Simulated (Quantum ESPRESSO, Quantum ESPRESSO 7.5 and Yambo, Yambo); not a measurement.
**A GW chain in Yambo: AlAs (F-43m)**

How does a plane-wave GW calculation on AlAs (F-43m) run from the first input to the gap?

Calculated with Quantum ESPRESSO 7.5 and Yambo 5.3.0; PBE and many-body steps on it, plane waves.

**Experimental background.**

- Gap 3.018 eV: lowest direct gap at Gamma; earlier measurement quoted from literature, technique not stated; 300 K; bulk crystal (pure AlAs, literature value used as model input) (quoted in “Simultaneous Measurement of Mid-Infrared Refractive Indices in Thin-Film Heterostructures: Methodology and Results for GaAs/AlGaAs”, 2023, arxiv:2301.08293).

Report form: the programs' logs are mostly left out.

### Step 1. Set-up

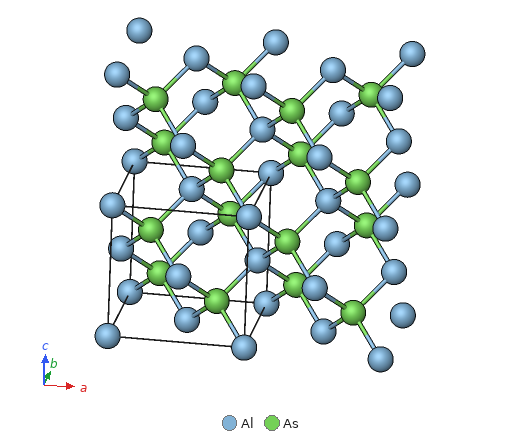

Start, viewed slightly off an axis; aluminium light blue, arsenic green. 2×1×2 cells are drawn. This picture shows the conventional cell, with its axes. Bonds to atoms that aren't drawn are left out. Some periodic images of atoms are drawn too.

The cell and positions come from the Crystallography Open Database and are kept as given unless a step says otherwise.

### Step 2. Ground state

This step: Quantum ESPRESSO 7.5; DFT, PBE, plane waves, norm-conserving pseudopotentials.

The ground-state density comes first.

Contents of pw.in:

```
&control
  calculation = 'scf'
  prefix = 'x'
  outdir = 'o'
  pseudo_dir = 'pseudo'
/
&system
  ibrav = 0
  nat = 2
  ntyp = 2
  ecutwfc = 100.0
  nbnd = 18
  force_symmorphic = .true.
/
&electrons
  conv_thr = 1e-10
  electron_maxstep = 80
  mixing_beta = 0.5
/
ATOMIC_SPECIES
  Al 26.982 Al.upf
  As 74.922 As.upf
CELL_PARAMETERS angstrom
  0.0000000000 2.8304000000 2.8304000000
  2.8304000000 0.0000000000 2.8304000000
  2.8304000000 2.8304000000 -0.0000000000
ATOMIC_POSITIONS crystal
  Al 0.0000000000 0.0000000000 0.0000000000
  As 0.2500000000 0.2500000000 0.2500000000
K_POINTS automatic
  6 6 6 0 0 0
```

The run is started by

```
$ OMP_NUM_THREADS=1 mpirun -n 4 pw.x -nk 4 -in pw.in > pw.out
```

Run time: 8.2 s. Hardware: 4 MPI ranks of Arm Neoverse V1, shared host; peak memory 0.3 GiB.

This step gave:

| Property | Result |
| --- | --- |
| total energy | -8370.4302 eV |
| gap | 1.438 eV |
| k of the valence top | 0, 0, 0 |
| k of the conduction bottom | 0, -0.5, -0.5 |
| least direct gap | 2.050 eV |

The gap is indirect, with the least direct gap 0.61 eV higher.

### Step 3. Bands along the symmetry lines

Levels along a band path, at the cheap level, show where the edges lie and whether the meshes to come will hold them.

Contents of pw.in:

```
&control
  calculation = 'bands'
  prefix = 'x'
  outdir = 'o'
  pseudo_dir = 'pseudo'
/
&system
  ibrav = 0
  nat = 2
  ntyp = 2
  ecutwfc = 100.0
  nbnd = 19
  force_symmorphic = .true.
/
&electrons
  conv_thr = 1e-9
  electron_maxstep = 80
  diago_full_acc = .true.
  diago_thr_init = 5e-6
/
ATOMIC_SPECIES
  Al 26.982 Al.upf
  As 74.922 As.upf
CELL_PARAMETERS angstrom
  0.0000000000 2.8304000000 2.8304000000
  2.8304000000 0.0000000000 2.8304000000
  2.8304000000 2.8304000000 -0.0000000000
ATOMIC_POSITIONS crystal
  Al 0.0000000000 0.0000000000 0.0000000000
  As 0.2500000000 0.2500000000 0.2500000000
K_POINTS crystal
  50
  0.00000000 0.00000000 0.00000000 1
  -0.06250000 -0.06250000 0.00000000 1
  -0.12500000 -0.12500000 0.00000000 1
  -0.18750000 -0.18750000 0.00000000 1
  -0.25000000 -0.25000000 0.00000000 1
  -0.31250000 -0.31250000 0.00000000 1
  -0.37500000 -0.37500000 0.00000000 1
  -0.43750000 -0.43750000 0.00000000 1
  -0.50000000 -0.50000000 0.00000000 1
  -0.48437500 -0.48437500 0.03125000 1
  -0.46875000 -0.46875000 0.06250000 1
  -0.45312500 -0.45312500 0.09375000 1
  -0.43750000 -0.43750000 0.12500000 1
  -0.42187500 -0.42187500 0.15625000 1
  -0.40625000 -0.40625000 0.18750000 1
  -0.39062500 -0.39062500 0.21875000 1
  -0.37500000 -0.37500000 0.25000000 1
  -0.37500000 0.00000000 0.37500000 1
  -0.32812500 0.00000000 0.32812500 1
  -0.28125000 0.00000000 0.28125000 1
  -0.23437500 0.00000000 0.23437500 1
  -0.18750000 0.00000000 0.18750000 1
  -0.14062500 0.00000000 0.14062500 1
  -0.09375000 0.00000000 0.09375000 1
  -0.04687500 0.00000000 0.04687500 1
  0.00000000 0.00000000 0.00000000 1
  0.00000000 0.00000000 0.06250000 1
  0.00000000 0.00000000 0.12500000 1
  0.00000000 0.00000000 0.18750000 1
  0.00000000 0.00000000 0.25000000 1
  0.00000000 0.00000000 0.31250000 1
  0.00000000 0.00000000 0.37500000 1
  0.00000000 0.00000000 0.43750000 1
  -0.00000000 -0.00000000 0.50000000 1
  -0.06250000 -0.03125000 0.46875000 1
  -0.12500000 -0.06250000 0.43750000 1
  -0.18750000 -0.09375000 0.40625000 1
  -0.25000000 -0.12500000 0.37500000 1
  -0.31250000 -0.15625000 0.34375000 1
  -0.37500000 -0.18750000 0.31250000 1
  -0.43750000 -0.21875000 0.28125000 1
  -0.50000000 -0.25000000 0.25000000 1
  -0.50000000 -0.28125000 0.21875000 1
  -0.50000000 -0.31250000 0.18750000 1
  -0.50000000 -0.34375000 0.15625000 1
  -0.50000000 -0.37500000 0.12500000 1
  -0.50000000 -0.40625000 0.09375000 1
  -0.50000000 -0.43750000 0.06250000 1
  -0.50000000 -0.46875000 0.03125000 1
  -0.50000000 -0.50000000 0.00000000 1
```

Wall time 6.9 s (4 MPI ranks); peak memory 0.25 GiB.

Numbers from this step:

```
gap                        : 1.438 eV
k of the valence top       : 0, 0, 0
k of the conduction bottom : -0.5, -0.5, 0
least direct gap           : 2.050 eV
```

The gap is 1.438 eV, as in the run before at this level.

The electronic bands at the labelled points (eV, zero at the top of the highest filled band):

```tsv
point	band 10	band 11	band 12	band 13	band 14	band 15	band 16	band 17
Γ	-11.87	0.00	0.00	0.00	2.05	4.29	4.29	4.29
X	-9.90	-5.43	-2.17	-2.17	1.44	2.30	10.32	10.32
U	-9.93	-5.17	-3.41	-1.80	2.24	4.98	8.18	8.33
jump to K	-9.93	-5.17	-3.41	-1.80	2.24	4.98	8.18	8.33
Γ	-11.87	0.00	0.00	0.00	2.05	4.29	4.29	4.29
L	-10.45	-5.57	-0.82	-0.82	2.14	4.69	4.69	7.76
W	-9.87	-5.08	-3.18	-2.82	4.33	5.65	5.71	6.07
X	-9.90	-5.43	-2.17	-2.17	1.44	2.30	10.32	10.32
```

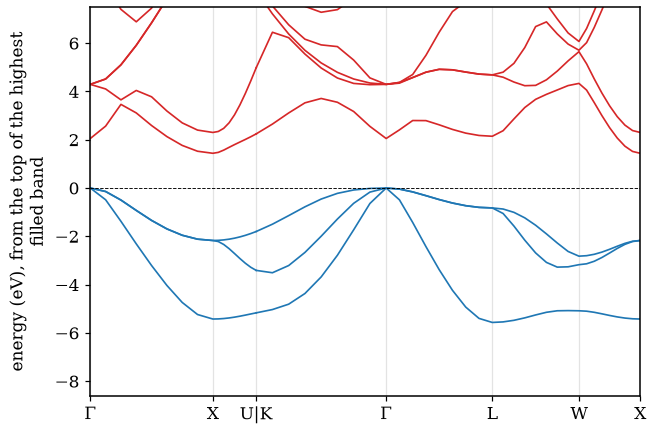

Electronic bands along the path; lines of filled and empty bands in two colours.

### Step 4. Empty states on the mesh, 4×4×4 mesh, 115 bands

The sums over transitions need many empty states on a uniform mesh; this step solves for them.

Contents of pw.in:

```
&control
  calculation = 'nscf'
  prefix = 'x'
  outdir = 'o'
  pseudo_dir = 'pseudo'
/
&system
  ibrav = 0
  nat = 2
  ntyp = 2
  ecutwfc = 100.0
  nbnd = 115
  force_symmorphic = .true.
/
&electrons
  conv_thr = 1e-9
  electron_maxstep = 80
  diago_full_acc = .true.
  diago_thr_init = 5e-6
/
ATOMIC_SPECIES
  Al 26.982 Al.upf
  As 74.922 As.upf
CELL_PARAMETERS angstrom
  0.0000000000 2.8304000000 2.8304000000
  2.8304000000 0.0000000000 2.8304000000
  2.8304000000 2.8304000000 -0.0000000000
ATOMIC_POSITIONS crystal
  Al 0.0000000000 0.0000000000 0.0000000000
  As 0.2500000000 0.2500000000 0.2500000000
K_POINTS automatic
  4 4 4 0 0 0
```

It took 11 s on 4 MPI ranks; peak memory 0.41 GiB.

Numbers from this step:

- gap: 1.438 eV
- k of the valence top: 0, 0, 0
- k of the conduction bottom: 0, -0.5, -0.5
- least direct gap: 2.050 eV
- k points computed: 8
- lowest point of the top converged band, above the valence top: 87.2396 eV

On this mesh the gap is 1.438 eV.

### Step 5. Conversion and set-up

This step: Yambo 5.3.0; conversion and set-up on PBE, plane waves, norm-conserving pseudopotentials.

The states are converted to the many-body program's format and the q mesh is built.

The run is started by

```
$ (cd o/x.save; p2y > p2y.log; mv SAVE ../..); yambo > setup.log
```

### Step 6. Screening and self-energy, 4×4×4 mesh, 115 bands, screening to 197.3 eV

G0W0 replaces the xc potential by the self-energy, built once from these orbitals. Only a window of levels is corrected, while the sums run over the empty bands that the input names.

This step: G0W0 on PBE, plane waves, norm-conserving pseudopotentials.

Contents of gw1.in:

```
HF_and_locXC
gw0
dyson
ppa
em1d
rim_cut
RandQpts= 1000000
RandGvec= 1 RL
EXXRLvcs= 100 Ry
VXCRLvcs= 400 Ry
Chimod= "HARTREE"
% BndsRnXp
 1 | 115 |
%
NGsBlkXp= 14.5 Ry
% LongDrXp
 1 | 1 | 1 |
%
% GbndRnge
 1 | 115 |
%
DysSolver= "n"
ExtendOut
PPAPntXp= 27.21138 eV
% QPkrange
 1 | 8 | 10 | 17 |
%
```

The run is started by

```
$ OMP_NUM_THREADS=1 mpirun -n 4 yambo -F gw1.in -J gw1 -C gw1 > gw1.log
```

This step gave:

- G0W0 gap on the mesh: 1.957 eV
- starting gap on the mesh: 1.438 eV
- k of the valence top: 0, 0, 0
- k of the conduction bottom: 0, -0.5, -0.5
- least direct G0W0 gap on the computed points: 2.821 eV
- Z at the valence top: 0.7874
- Z at the conduction bottom: 0.8042

The gap on the mesh goes from 1.44 eV to 1.96 eV, a correction of +0.52 eV.

Limits: finite bands, cutoff and mesh; no spin-orbit coupling; coarse k mesh. v1 is the top filled band, c1 the lowest empty one. Levels before and after the correction, in eV, zero at the valence-band top of each column:

```tsv
	conduction bottom	valence top
Kohn-Sham	1.44	0.00
G0W0	1.96	0.00
```

```tsv
	level	energy (eV)
Kohn-Sham	Γ v3-v1	0.000
Kohn-Sham	Γ c1	2.050
Kohn-Sham	Γ c2-c3	4.292
Kohn-Sham	(0 -0.5 -0.5) v3	-5.426
Kohn-Sham	(0 -0.5 -0.5) v2-v1	-2.173
Kohn-Sham	(0 -0.5 -0.5) c1	1.438
Kohn-Sham	(0 -0.5 -0.5) c2	2.301
Kohn-Sham	(0 -0.5 -0.5) c3	10.325
G0W0	Γ v3-v1	0.000
G0W0	Γ c1	2.821
G0W0	Γ c2-c3	4.973
G0W0	(0 -0.5 -0.5) v3	-5.725
G0W0	(0 -0.5 -0.5) v2-v1	-2.372
G0W0	(0 -0.5 -0.5) c1	1.957
G0W0	(0 -0.5 -0.5) c2	2.947
G0W0	(0 -0.5 -0.5) c3	11.012
```

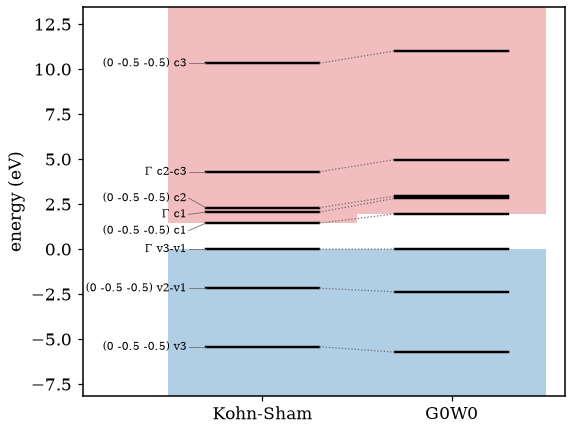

Levels before and after the correction. Shaded: valence and conduction bands.

### Step 7. Where the time went

Times are wall times on the hardware named with each run, good to a factor of about two.

```tsv
step	time	memory (GiB)
ground state	8.2 s	0.3
bands along the symmetry lines	6.9 s	0.25
empty states on the mesh	11 s	0.41
```

### Step 8. What came out

| Property | Result |
| --- | --- |
| PBE gap | 1.44 eV, indirect |
| G0W0 gap on the mesh | 1.96 eV |
| GW settings | 4×4×4 mesh, 115 bands, screening to 197.3 eV, Godby-Needs plasmon pole |
| known limits | not at the basis limit; no spin-orbit coupling; coarse k mesh |

**Reading.** G0W0 moves the gap on the mesh from 1.44 eV to 1.96 eV (+0.52 eV), with Z of 0.79 and 0.80 at the edges. The dearest step here is «screening and self-energy». Against experiment, by G0W0@PBE: the direct gap of 2.82 eV lies −0.20 eV from the measured 3.018 eV (direct, 300 K, quoted 2023). An exciton line or allowed optical edge lies below the quasiparticle gap by the binding energy; a forbidden edge can push the onset above it. The calculation has static nuclei and no excitons; a measured gap holds zero-point and thermal motion, which mostly lowers it. Bands and cutoff are finite, so the gap is not at the basis limit. The miss can reach some tenths of an eV and take either sign; the mesh is an error of its own. The 4×4×4 mesh is coarse for this cell, which bears on the long-range parts of exchange and screening. The many-body steps are scalar-relativistic: spin-orbit coupling is not in them.

[Paths, hosts, dates, memory and timing lines, banners, echoed tables and standing remarks are left out of the program output.]

[Logs are printed without paths, hosts, clocks, repeated set-up lines and the standing remarks that a program may print on its own settings, such as how far it seeks lower states.]

[Runs of the session that timed out or met a known fault of the program may be left out.]

[Hosts, paths, dates, database ids (printed as entryN), source tags and the programs' standing remarks are cut or masked in the printed files.]
